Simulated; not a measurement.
# Reflectivity of Cu₃Au

Auricupride (Cu₃Au), cubic, space group Pm3̄m (No. 221); a = 3.740 Å. The response was computed with PBE and spin–orbit coupling, for independent particles, on a mesh of 10 × 10 × 10 k-points. The carriers enter as a Drude term with a damping of 0.03 eV, which is set by hand.

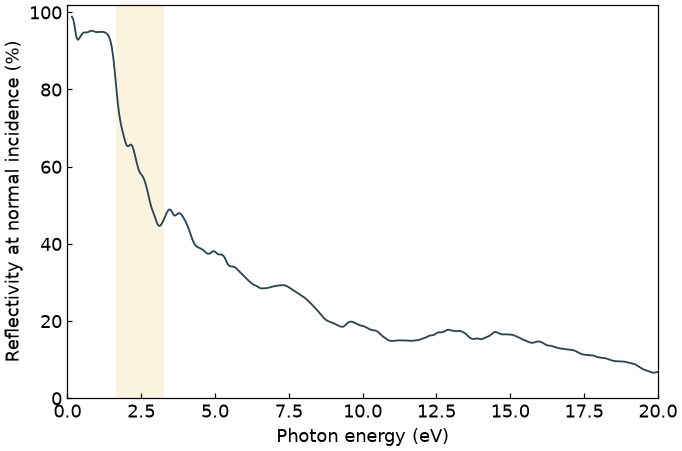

At 0.5 eV the metal reflects 94 % of the light. Within the visible range (shaded) the value runs between 45 and 81 %. Reflectivity falls under one half at 2.9 eV. The carriers alone would have a plasma energy of 6.9 eV; transitions between bands shape the curve as well. The steepest fall, near 1.6 eV, comes with transitions from the filled d bands. PBE puts these too close to the Fermi level, so a measured curve falls at a higher energy.

Local fields are left out.

Run time: 14 min on 4 threads of Intel Xeon 6975P-C (Granite Rapids), shared host (SCF and optical response, PBE, spin-orbit, Cu3Au, 4 atoms, k-mesh 8×8×8, cutoff 420 eV, dense mesh 10×10×10).
